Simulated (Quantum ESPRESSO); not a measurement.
# BaS: electron bands

BaS (space group Fm3̄m, No. 225); a = 6.388 Å. These bands were computed with PBE in Quantum ESPRESSO (a plane-wave cutoff of 544 eV). Dots are the computed points. Zero is the top of the valence band.

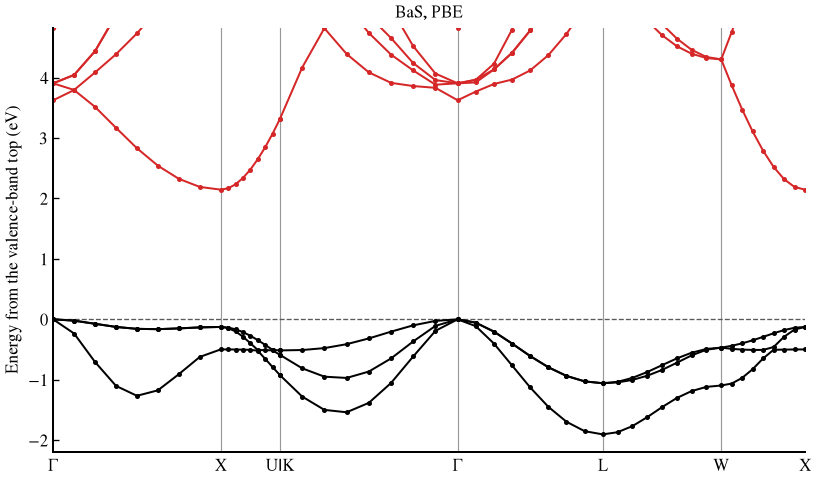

On the lines shown, the highest filled state is at Γ, the lowest empty one at X. That makes an indirect gap of 2.15 eV. Vertical transitions start at 2.27 eV, at X. The uppermost set of filled bands, three in number, spans 1.9 eV on these lines. Gaps from PBE tend to fall short of measured ones, often by a third or more. Spin–orbit coupling isn't included.

| point | highest filled (eV) | lowest empty (eV) | difference (eV) |
| --- | --- | --- | --- |
| Γ | 0.00 | 3.63 | 3.63 |
| X | −0.13 | 2.15 | 2.27 |
| U | −0.51 | 3.32 | 3.83 |
| K | −0.51 | 3.32 | 3.83 |
| L | −1.06 | 5.58 | 6.63 |
| W | −0.47 | 4.30 | 4.77 |

Some of these levels lie outside the frame of the plot.

Wall times in the study that this comes from, which may hold more runs than are used here (Quantum ESPRESSO's pw.x, PBE, BaS, 2 atoms, cutoff 40 Ry), all on 4 MPI ranks of Arm Neoverse V2, shared host:

| run | k-mesh | wall time |
| --- | --- | --- |
| SCF | 6×6×6 | 2.4 s |
| bands at fixed density | – | 2.3 s |

Each time is that of one step. Some steps read the files of earlier runs, which need not all be listed here.

[This study's Quantum ESPRESSO runs used version 7.5.]
